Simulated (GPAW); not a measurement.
# The O K edge of BaTiO₃ with and without a core hole

BaTiO₃ (space group P4/mmm, No. 123), a = 4.000 Å and c = 4.018 Å. The nearest neighbours of the O atom in question are two Ti at 2.00 Å. The O K edge was computed with PBE in GPAW, from dipole transitions into the empty bands. Each line is drawn as a Gaussian of 0.9 eV full width that widens to 3.5 eV at 25 eV.

Both curves are for the same site and scaled to the same mean over the first 20 eV, so a change of the whole doesn't show. Each counts energy from its own lowest empty level, which the hole pulls down as well. On this axis features above it can thus move up, and out of the first few eV.

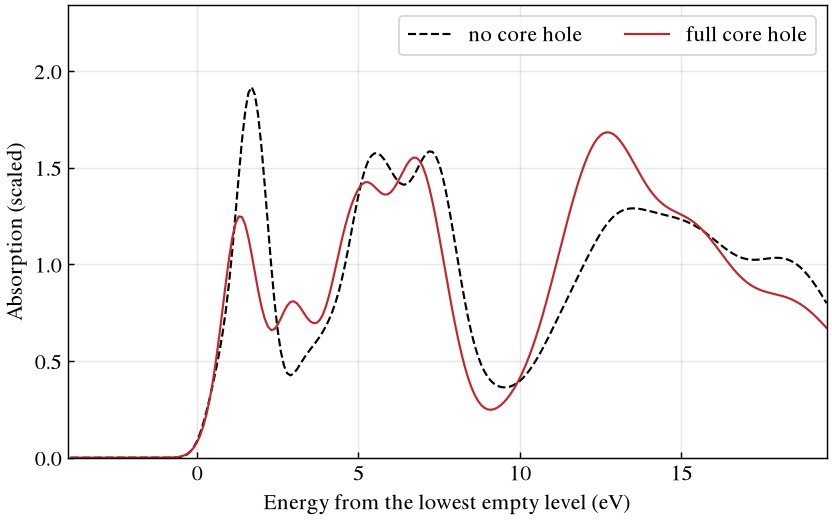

Point by point the curves differ by up to 48 % of the greatest height. The cell is small for a core hole: its images are 5.7 Å away. This is one of two inequivalent O sites, and a measured spectrum would be the sum over all.

Measured cost of the runs behind these results (GPAW, PBE, BaTiO3, cutoff 500 eV), all on 4 MPI ranks of Arm Neoverse V2, shared host:

| run | atoms | k-mesh | spectrum's k-mesh | empty bands | core hole | wall time |
| --- | --- | --- | --- | --- | --- | --- |
| SCF | 5 | 6×6×6 | – | – | – | 15 s |
| core-level spectrum | 5 | 6×6×6 | 6×6×6 | 47 | – | 37 s |
| core-level spectrum | 10 | 5×5×5 | 6×6×6 | 90 | FCH | 3.4 min |
